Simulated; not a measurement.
## Geometry relaxation, with input and output: Ga3Sb

Ga3Sb (I4/mmm, 4 atoms in the cell), computed with DFT LDA+D3(BJ), scalar-relativistic, plane waves, PAW, PAW set soft_1, no spin polarisation.

The structure derives from a Materials Project entry. Figures and captions count atoms from 1; the log counts them from 0 in places.

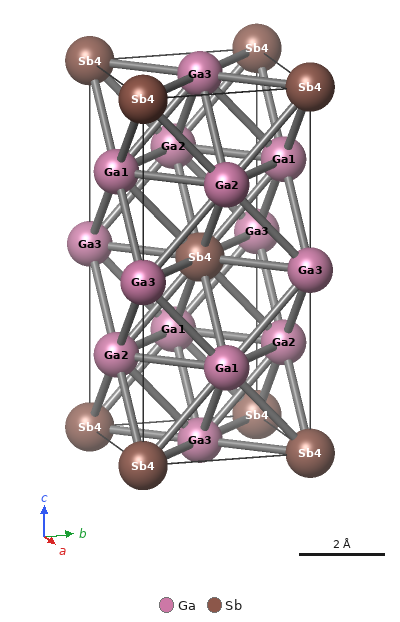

**Figure 1.** The input geometry (ball-and-stick view of the cell 2 times as large as that of the calculation, set on its symmetry axes, seen slightly off an axis; atoms are numbered from 1 in the order of the input). Near neighbours in the crystal (not all of them lie inside the picture): Ga has 8 Ga at 2.93 to 3.04 Å and 4 Sb at 2.93 to 3.04 Å; Sb has 12 Ga at 2.93 to 3.04 Å.

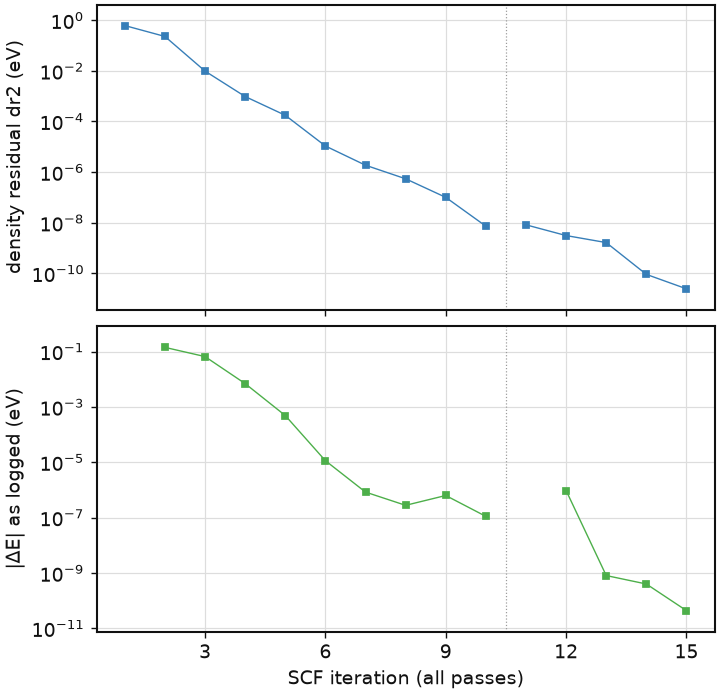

**Figure 2.** Convergence of the self-consistent field: density residual dr2 and size of the energy change against the SCF iteration. The dotted lines part the SCF passes of the relaxation: geometry steps, rejected trials and re-solves on a re-selected basis. The passes take 10 and 5 iterations.

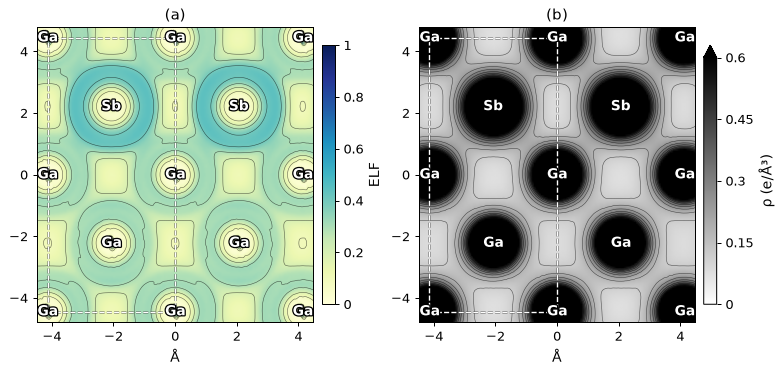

**Figure 3.** (a) ELF; (b) valence charge density (pseudo) on the (100) plane of the conventional cell. The section cuts through Ga and Sb sites. Ga–Ga (3.04 Å): ρ is about 0.15 e/Å³ halfway; the ELF is about 0.25 at the midpoint; no localised pair between them. Ga–Sb (3.04 Å): ρ at the midpoint is about 0.2 e/Å³; the ELF is about 0.35 at the midpoint, which marks nearly free electrons, as in a simple metal. Away from the nuclei the density in this plane falls to 0.08 e/Å³ at its lowest. In a PAW calculation such maps are meaningful between the atoms, not at the nuclei.

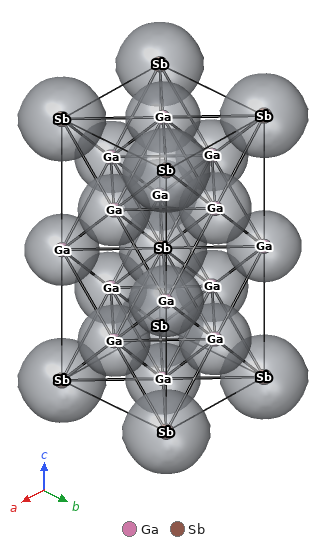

**Figure 4.** Isosurface of the valence pseudo-density at 0.3 e/Å³ (grey), seen at an oblique angle. Sticks mark near contacts. The outline is the cell set on symmetry axes. At this value the density breaks into separate islands; it holds about 85 % of the electrons treated as valence (semicore included). It is pinched off along the Ga–Ga (2.93 Å), Ga–Sb (2.93 Å), Ga–Ga (3.04 Å) and Ga–Sb (3.04 Å) contacts. On the grid the lowest density along these lines, outside the cores, is 0.16 e/Å³ (Ga–Ga, 2.93 Å), 0.2 e/Å³ (Ga–Sb, 2.93 Å), 0.16 e/Å³ (Ga–Ga, 3.04 Å) and 0.2 e/Å³ (Ga–Sb, 3.04 Å).

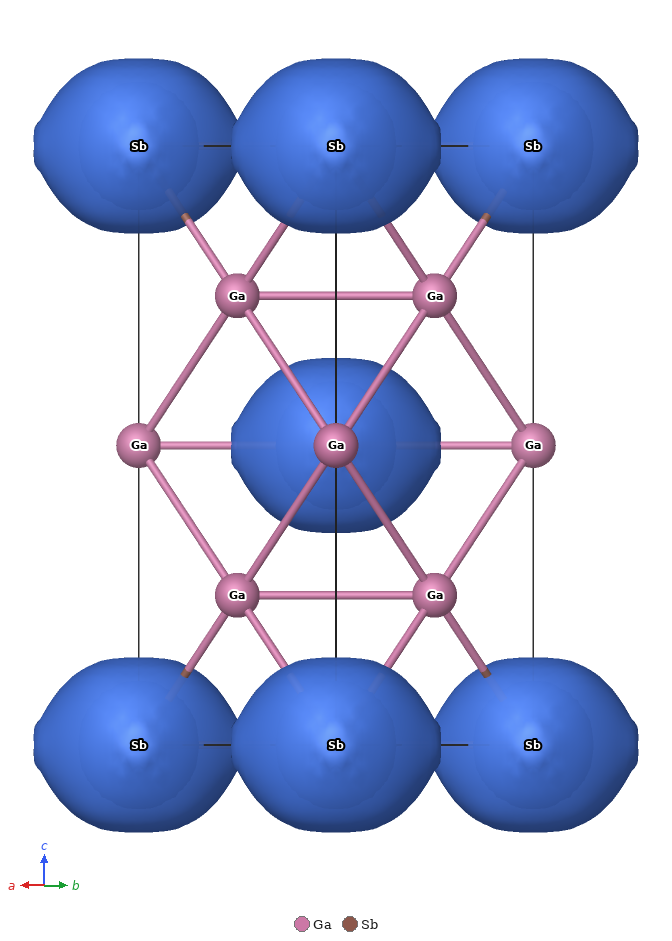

**Figure 5.** Isosurface of the ELF at 0.4 (blue), seen along [110]. Only the valence region is drawn (cores and ρ < 0.01 e/Å³ removed). Sticks mark near contacts. The outline is the cell set on symmetry axes. Profiles from the grid: Ga–Ga (2.93 Å): the ELF is about 0.30 at the midpoint; no shared electron pair. Ga–Sb (2.93 Å): the ELF is about 0.40 at the midpoint, as expected for nearly free electrons, as in a simple metal.

The input and output of the run follow.

**The input**
```yaml
crystal:
  lattice:
    - [-2.0698649522, 2.0698649522, 4.4432155533]
    - [2.0698649522, -2.0698649522, 4.4432155533]
    - [2.0698649522, 2.0698649522, -4.4432155533]
  atoms:
    - { symbol: Ga, position: [0.75, 0.25, 0.5] }
    - { symbol: Ga, position: [0.25, 0.75, 0.5] }
    - { symbol: Ga, position: [0.5, 0.5, 0.0] }
    - { symbol: Sb, position: [0.0, 0.0, 0.0] }
basis:
  ecutwfc: 420
kpoints:
  mp_grid: { grid: [14, 14, 14] }
hamiltonian:
  xc: lda
  pseudopotentials: { kind: paw, paw: { folder: soft_1 } }
  dispersion: d3bj
scf:
  occupations: { method: gaussian, width: 0.1 }
output:
  forces: true
  stress: true
  eigenvalues: true
  write_density: true
  write_potential: true
  elf: true
  volumetric_format: npy
relax:
  adjacent_minimum: "off"
  f_tol: 0.005
  max_steps: 80
  cell: { stress_tol: 0.05 }
```

Launch command:
```bash
dft run input.yaml --threads 4 --pin off --max-ram 8192MiB --backend cpu --events-out ev --progress --plain --runs-dir out
```

**Log**
```
Warning: [file] the record states the generating functional pbe (its physics header spells it `PBE`), which answers neither for hamiltonian.xc's functional nor for the lda family's — results may be inconsistent (PPs are generated against a specific XC)
Warning: [file] the record states the generating functional pbe (its physics header spells it `PBE`), which answers neither for hamiltonian.xc's functional nor for the lda family's — results may be inconsistent (PPs are generated against a specific XC)
Warning: the engine holds no damping parameters fitted to this dispersion correction and functional, so the run takes those fitted to pbe (hamiltonian.dispersion, under Limitations)
Engine: dft, aarch64-unknown-linux-gnu
Pseudopotentials: kind: paw
Pseudopotential: Ga, paw, valence charge 13, recommended cutoff 420 eV (normal), [file]
Pseudopotential: Sb, paw, valence charge 15, recommended cutoff 420 eV (normal), [file]
Functional definition: SPW92
  exchange = slater_x
  correlation = pw_c
Crystal: 4 atoms, lattice volume = 76.145 Å³
Basis set: ecut = 420 eV, 1499 PW (Γ)
Bands: 33, of which v1, the nominal top of the filled ones, is band 27 counted from 1 (26 counted from 0)
Symmetry: 16 space group operations
Space group: I4/mmm (ITA 139), of the structure as read, at distance tolerance 4.2e-5 Å
k-points: 244 of 2744
Non-local potential: Ga, projectors of the file, l = 0: 2, l = 1: 2, l = 2: 3, l = 3: 1
Non-local potential: Sb, projectors of the file, l = 0: 2, l = 1: 2, l = 2: 2, l = 3: 1
PAW form: soft (Blöchl's): semilocal exchange-correlation on the pseudo side does not see the compensation charge
PAW frozen core: Ga, regenerated for the run's functional, and the local potential with it (the file was generated under x = pbe(κ = 0.804, μ = 0.2195149727645171), c = pbe(β = 0.06672455060314922))
PAW frozen core: Sb, regenerated for the run's functional, and the local potential with it (the file was generated under x = pbe(κ = 0.804, μ = 0.2195149727645171), c = pbe(β = 0.06672455060314922))
PAW one-centre angular grid: Ga, 590 points (default); XC on 64 Gauss nodes
PAW one-centre angular grid: Sb, 590 points (default); XC on 64 Gauss nodes
Initial density: superposition of atomic densities (chi_scale 0.1, normalization cell, long waves kept (reshape's long-wave potential 0.00 eV rms))
Initial wavefunctions: pseudopotential atomic-orbital guess
Functional: x = slater, c = lda
SCF iter   1: F=—  HF=-17458.142056 eV  |F-HF|=—  |Δ(HF+E_count)|=         —  Δρ=2.09e-2  dr2=6.14e-1  ethr=3.10e-3  ⟨swp⟩=6.5  Hψ=31219  notcnv=0  defer=2
preconditioner: auto → Kerker (q_TF=auto, 2.576 Å⁻¹)  [metal: Δε(μ)=0.012 eV  Ē_g=17.925 eV  σ=0.100 eV  W_gap=0.07  n_scr=22 (ndim 8)  ℏωp=31.3 eV  f_vac=0.000  D(μ)=1.52/eV (n_scr^D=10)]
SCF iter   2: F=—  HF=-17458.000770 eV  |F-HF|=—  |Δ(HF+E_count)|=   1.41e-1  Δρ=1.31e-2  dr2=2.28e-1  ethr=1.14e-3  ⟨swp⟩=2.0  Hψ=11107  notcnv=0  defer=302
SCF iter   3: F=—  HF=-17457.935188 eV  |F-HF|=—  |Δ(HF+E_count)|=   6.56e-2  Δρ=3.11e-3  dr2=9.76e-3  ethr=4.23e-4  ⟨swp⟩=3.1  Hψ=15517  notcnv=0  defer=302
SCF iter   4: F=—  HF=-17457.928255 eV  |F-HF|=—  |Δ(HF+E_count)|=   6.93e-3  Δρ=1.06e-3  dr2=9.63e-4  ethr=1.81e-5  ⟨swp⟩=2.0  Hψ=13261  notcnv=0  defer=302
SCF iter   5: F=—  HF=-17457.927769 eV  |F-HF|=—  |Δ(HF+E_count)|=   4.87e-4  Δρ=4.95e-4  dr2=1.75e-4  ethr=1.78e-6  ⟨swp⟩=2.0  Hψ=13126  notcnv=0  defer=302
SCF iter   6: F=—  HF=-17457.927780 eV  |F-HF|=—  |Δ(HF+E_count)|=   1.14e-5  Δρ=9.28e-5  dr2=1.07e-5  ethr=3.24e-7  ⟨swp⟩=2.2  Hψ=10244  notcnv=0  defer=302
SCF iter   7: F=—  HF=-17457.927781 eV  |F-HF|=—  |Δ(HF+E_count)|=   8.36e-7  Δρ=4.90e-5  dr2=1.86e-6  ethr=1.97e-8  ⟨swp⟩=2.0  Hψ=13406  notcnv=0  defer=302
SCF iter   8: F=—  HF=-17457.927780 eV  |F-HF|=—  |Δ(HF+E_count)|=   2.78e-7  Δρ=3.04e-5  dr2=5.41e-7  ethr=3.44e-9  ⟨swp⟩=2.0  Hψ=13131  notcnv=0  defer=302
SCF iter   9: F=—  HF=-17457.927780 eV  |F-HF|=—  |Δ(HF+E_count)|=   6.30e-7  Δρ=1.29e-5  dr2=1.00e-7  ethr=1.00e-9  ⟨swp⟩=2.0  Hψ=12570  notcnv=0  defer=302
SCF iter  10: F=-17457.927780 eV  HF=-17457.927780 eV  |F-HF|=1.63e-8  |Δ(HF+E_count)|=   1.11e-7  Δρ=3.28e-6  dr2=7.25e-9  ethr=1.85e-10  ⟨swp⟩=14.0  Hψ=61878  notcnv=0
SCF 1 converged in 10 iterations: F = -17457.927780 eV  dr2 = 7.25e-9
  greatest PAW one-centre occupation: 0.997 electrons in one spin orbital (limit 2), on the Sb atom at site 3 (counted from 0), in its partial waves of l = 2
relax step   1: F+E_penalty+E_count = -17457.92777971 eV  Δ(F+E_penalty+E_count) = +0.000e0 eV  max|allowed force component| = 1.084e-18 eV/Å  Δτ_max = 0.0000 Å  P = -0.008 GPa  Ω = 76.145 Å³  (10 SCF iters, dr2 threshold 1.00e-7 eV, accepted)
Initial density: handed on by an earlier stage of this run
Initial wavefunctions: pseudopotential atomic-orbital guess (no wavefunctions were taken with the density)
iter 1 solved again at ethr=2.51e-7 eV; its pass at ethr=3.10e-3 eV (dr2=1.35e-4 eV) is discarded
SCF iter   1: F=—  HF=-17457.927779 eV  |F-HF|=—  |Δ(HF+E_count)|=         —  Δρ=3.79e-6  dr2=8.20e-9  ethr=2.51e-7  ⟨swp⟩=3.0  Hψ=55353  notcnv=0
eigensolver tolerance schedule: the retry pair's looser diagonalisation over-reported the residual by 16501.19 of it (diagonalisation noise at an unbounded share of the residual, at the tolerance the schedule requests for it); recorded, not acted on — ethr = c·dr2/N_el stays at c = 1.0e-1
preconditioner: auto → Kerker (q_TF=auto, 2.576 Å⁻¹)  [metal: Δε(μ)=0.004 eV  Ē_g=18.265 eV  σ=0.100 eV  W_gap=0.02  n_scr=22 (ndim 8)  ℏωp=31.3 eV  f_vac=0.000  D(μ)=1.48/eV (n_scr^D=10)]
SCF iter   2: F=—  HF=-17457.927780 eV  |F-HF|=—  |Δ(HF+E_count)|=   9.52e-7  Δρ=1.53e-6  dr2=3.09e-9  ethr=1.52e-11  ⟨swp⟩=3.2  Hψ=21061  notcnv=0
SCF iter   3: F=—  HF=-17457.927780 eV  |F-HF|=—  |Δ(HF+E_count)|=  8.08e-10  Δρ=1.03e-6  dr2=1.63e-9  ethr=5.72e-12  ⟨swp⟩=2.0  Hψ=11729  notcnv=0
SCF iter   4: F=—  HF=-17457.927780 eV  |F-HF|=—  |Δ(HF+E_count)|=  4.00e-10  Δρ=3.11e-7  dr2=9.03e-11  ethr=3.01e-12  ⟨swp⟩=2.0  Hψ=14642  notcnv=0
SCF iter   5: F=-17457.927780 eV  HF=-17457.927780 eV  |F-HF|=2.18e-11  |Δ(HF+E_count)|=  4.37e-11  Δρ=2.06e-7  dr2=2.43e-11  ethr=1.00e-12  ⟨swp⟩=6.4  Hψ=42155  notcnv=0
SCF 2 converged in 5 iterations: F = -17457.927780 eV  dr2 = 2.43e-11
relax step   2: F+E_penalty+E_count = -17457.92777972 eV  Δ(F+E_penalty+E_count) = -9.681e-9 eV  max|allowed force component| = 1.030e-18 eV/Å  Δτ_max = 0.0000 Å  P = -0.008 GPa  Ω = 76.145 Å³  stress off target by 1.01e-2 GPa  SCF on the basis re-selected at this cell (its energy is not comparable with the rows above)  (5 SCF iters)
basis re-selected at this cell: Δ(F+E_penalty+E_count) = -9.681e-9 eV, ΔP = +0.000 GPa vs the last step (what re-selecting the basis moved, of the pressure what is left beyond the Pulay correction that the steps carried, after the strain that the cell walked since its last selection, with what the two solves' SCF thresholds leave and, on support functions, any second-order correction that the steps lacked; it is no measure of the basis error at this ecutwfc). This SCF's stress stands 1.01e-2 GPa from its target on what of the cell is left free (relax.cell.stress_tol is 5.00e-2 GPa) and its largest allowed force component is 1.03e-18 eV/Å (relax.f_tol is 5.00e-3 eV/Å): within both
SCF converged after 5 iterations
Free energy (F): -17457.927780 eV
Harris-Foulkes:  -17457.927780 eV  (|F-HF|=2.18e-11)
Internal energy: -17457.920375 eV  (E = F + TS)
E sigma→0 (E₀):  -17457.924077 eV
Entropy (-TS):   -0.007405 eV (-1.851 meV/atom)
Fermi energy:    11.529693 eV
--- Per-component energies (eV) ---
  E_band       = -189.078123
  E_kinetic    = 503.155675
  E_local      = -4955.130638  (includes V_loc(G=0)·N_el)
  E_nonlocal   = 103.221732
  E_hartree    = 2984.993500
  E_xc         = -293.490731
  E_vxc        = -267.184819  (∫ρ·V_xc dr)
  E_paw        = -10116.333709  (= ΣΔE_a)
  E_vpaw       = -1543.126862  (= ΣTr[D̂ρ^β])
  E_aug_tail   = -0.000626  (compensation charges beyond the density's cutoff)
  E_ewald      = -5688.508104
  E_disp       = -1.571730  (pairwise vdW)
  E_core_change = 5.744255  (= ΣΔE_core)
  E_smearing   = -0.007405  (= −TS)
  E_closure    = -0.000000  (closes the sum)
  Σ components = -17457.927780   (vs F -17457.927780, Δ=0.00e0)
--- Forces (eV/Å), atoms counted from 1 ---
  atom   1  Ga    -0.00000000     0.00000000    -0.00000000
  atom   2  Ga     0.00000000     0.00000000     0.00000000
  atom   3  Ga     0.00000000     0.00000000     0.00000000
  atom   4  Sb     0.00000000    -0.00000000    -0.00000000
  max |Σ_I F_I| component: 1.08e-18 eV/Å
--- Stress (GPa, compression-positive) ---
       -0.010135       0.000000       0.000000
        0.000000      -0.010135       0.000000
        0.000000      -0.000000      -0.003249
  P = ⅓ Tr σ = -0.0078 GPa (-0.078 kbar)
--- Band table (eV; the first three rows and the last of 244) ---
  k-point 0: bands = ["-17.6122", "-17.6054", "-17.6054", "-17.5981", "-17.5976", "-3.6320", "-3.5889", "-3.5543", "-3.5031", "-3.5031", "-3.4983", "-3.4983", "-3.4811", "-3.4584", "-3.4193", "-3.3647", "-3.3331", "-3.3331", "-3.3162", "-3.2274", "-1.1820", "6.3606", "7.1378", "8.7261", "9.4093", "9.4093", "9.8008", "10.9443", "10.9443", "12.2764", "12.4328", "16.0558", "16.0558"]
  k-point 1: bands = ["-17.6119", "-17.6055", "-17.6055", "-17.5983", "-17.5970", "-3.6247", "-3.5836", "-3.5494", "-3.5056", "-3.5031", "-3.5010", "-3.4986", "-3.4735", "-3.4558", "-3.4171", "-3.3682", "-3.3406", "-3.3339", "-3.3206", "-3.2372", "-1.0961", "6.2627", "7.2276", "8.1175", "9.0173", "9.0921", "10.2807", "10.3696", "11.8402", "12.9652", "13.0964", "14.9085", "16.1608"]
  k-point 2: bands = ["-17.6112", "-17.6059", "-17.6057", "-17.5988", "-17.5952", "-3.6102", "-3.5652", "-3.5383", "-3.5220", "-3.5031", "-3.4975", "-3.4926", "-3.4537", "-3.4509", "-3.4117", "-3.3788", "-3.3611", "-3.3397", "-3.3329", "-3.2602", "-0.8376", "5.8937", "7.4717", "7.7857", "8.1858", "8.2594", "9.3990", "11.7055", "13.1206", "13.3037", "14.1343", "14.4598", "16.4771"]
  k-point 243: bands = ["-17.6119", "-17.6052", "-17.6052", "-17.5980", "-17.5979", "-3.6306", "-3.6174", "-3.6013", "-3.6013", "-3.5372", "-3.5159", "-3.4730", "-3.4074", "-3.3866", "-3.3866", "-3.3297", "-3.3297", "-3.3200", "-3.3150", "-3.2274", "0.0230", "1.8357", "7.7748", "7.9481", "7.9481", "9.0574", "14.1308", "14.5615", "14.5615", "15.5665", "16.5594", "16.7238", "17.6802"]
--- Relaxed structure (1 steps of the walk, 1 accepted, 1 SCFs on fresh bases) ---
  F+E_penalty+E_count = -17457.92777972 eV   max|allowed force component| = 1.030e-18 eV/Å   (the final SCF, on the basis selected at the relaxed cell)
  cell:  # Å, volume = 76.1450 Å³
    - [-2.0698649522, 2.0698649522, 4.4432155533]
    - [2.0698649522, -2.0698649522, 4.4432155533]
    - [2.0698649522, 2.0698649522, -4.4432155533]
  atoms:
    - { symbol: Ga, position: [0.7500000000000001, 0.24999999999999994, 0.5000000000000001] }
    - { symbol: Ga, position: [0.24999999999999994, 0.7500000000000001, 0.5000000000000001] }
    - { symbol: Ga, position: [0.5, 0.5, 0.0] }
    - { symbol: Sb, position: [0.0, 0.0, 0.0] }
```

**Trajectory as extended XYZ (Å, eV, eV/Å), 2 frames, from step=1 to step=2**
```
4
Lattice="-2.0699 2.0699 4.4432 2.0699 -2.0699 4.4432 2.0699 2.0699 -4.4432" Properties=species:S:1:pos:R:3:forces:R:3 step=1 energy=-17457.92778 pressure_GPa=-0.01
Ga    0.0000    2.0699    2.2216    0.0000   0.0000   0.0000
Ga    2.0699    0.0000    2.2216    0.0000   0.0000   0.0000
Ga    0.0000    0.0000    4.4432    0.0000   0.0000   0.0000
Sb    0.0000    0.0000    0.0000    0.0000   0.0000   0.0000
4
Lattice="-2.0699 2.0699 4.4432 2.0699 -2.0699 4.4432 2.0699 2.0699 -4.4432" Properties=species:S:1:pos:R:3:forces:R:3 step=2 energy=-17457.92778 pressure_GPa=-0.01
Ga    0.0000    2.0699    2.2216    0.0000   0.0000   0.0000
Ga    2.0699    0.0000    2.2216    0.0000   0.0000   0.0000
Ga    0.0000    0.0000    4.4432    0.0000   0.0000   0.0000
Sb    0.0000    0.0000    0.0000    0.0000   0.0000   0.0000
```

**Summary**

- outcome: converged
- space group (tolerance 0.01 Å): I4/mmm (139)
- electrons treated: 54
- free energy: −17457.9278 eV
- Fermi energy: 11.530 eV
- gap on the k-point mesh: none (metallic)
- pressure: −0.01 GPa
- final volume: 76.15 Å³
- largest force (length of the vector) at the end: under 0.001 eV/Å
- final cell: a = 5.321 Å, b = 5.321 Å, c = 5.321 Å, α = 134.21°, β = 134.21°, γ = 66.75°
- hardware: 4 threads of Arm Neoverse N1, 98 GiB of memory available, shared host
- wall time: 47 s (CPU time 3.1 min)
- peak memory: 0.73 GiB

**Remarks**

Notes on the run: the PAW datasets were made with another functional; the dispersion correction has no parameters fitted for this combination and takes those fitted for PBE.
